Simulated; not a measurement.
# Relaxation around a Sb vacancy in SrMg₂Sb₂

A Sb vacancy in SrMg₂Sb₂, a crystal with space group P3̄m1: charge state +1, in a supercell of 39 atoms. The atoms were relaxed with PBEsol.

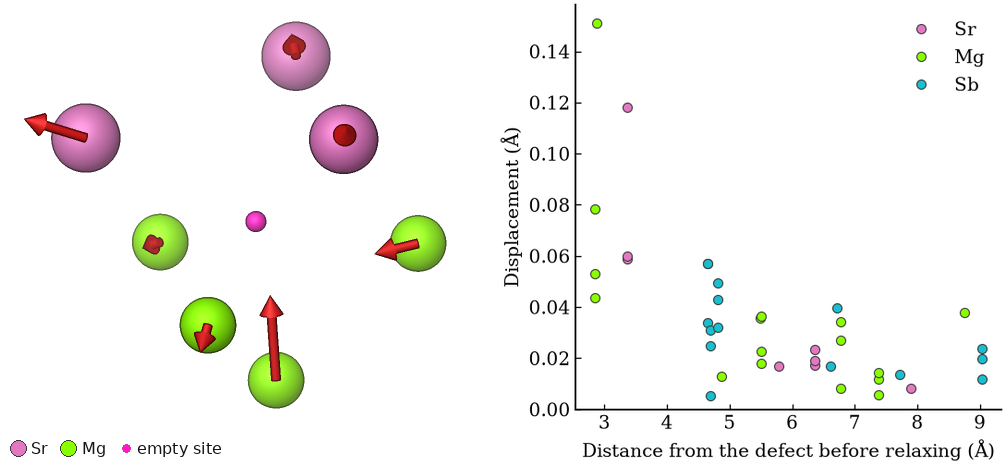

Left: the surroundings of the defect before relaxing, with arrows 10 times as long as the displacements. Right: how far each atom moves.

The nearest neighbours of the empty site are four Mg. Some of them move toward it and others away: Mg from 2.85–2.87 Å to 2.72–2.90 Å. The largest displacement is 0.15 Å; beyond 4.7 Å, half the shortest distance between a defect and its periodic image, no atom moves by more than 0.05 Å.

Run time: 62 s on 4 threads of Arm Neoverse V2, shared host (relaxation of atoms, PBEsol, Sr8Mg16Sb15, 39 atoms, charge +1, k-mesh 1×1×1, cutoff 420 eV).
